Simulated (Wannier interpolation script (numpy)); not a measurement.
# How CaTl turns charge current into spin current

CaTl, cubic, space group Pm3̄m (No. 221), with a = 3.847 Å. PBE with spin–orbit coupling in the unnamed code, Wannier interpolation from 4 × 4 × 4 to 80 × 80 × 80 k-points, with Fermi occupations at 300 K. Here σ^z_xy means spin along z carried along x by a field along y, in units of (ħ/e) S/cm; papers that use ħ/2e print twice the number. In this cubic crystal one number holds for every such set of perpendicular axes, up to the sign.

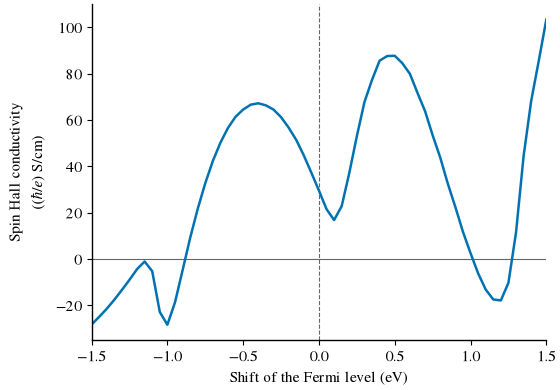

## Questions

1. What spin Hall conductivity does the plot give for the neutral crystal?
2. Does the sign change within the plot, and where?
3. Would a small change of filling matter?

## Answers

1. 30 (ħ/e) S/cm.
2. Yes, at about −0.90, +1.00 and +1.25 eV.
3. Yes: within ±0.1 eV the value runs from 17 to 45 (ħ/e) S/cm.

Quantum ESPRESSO, with its own potentials, gives 52 (ħ/e) S/cm for the same cell, so the digits say more than the method can. Small kinks in the curve can come from the finite mesh. Moving along the axis means filling or emptying the same bands, so it only hints at what an alloy would do. What impurities add to the effect isn't part of this sum.

Values given without a source come from calculations.

Run time: 29 s on 2 threads of Arm Neoverse V2, shared host (Wannier interpolation script, sums over meshes up to 80×80×80, PBE, spin-orbit, CaTl, 2 atoms, k-mesh 4×4×4, cutoff 740 eV). The earlier runs whose files it reads are not counted.
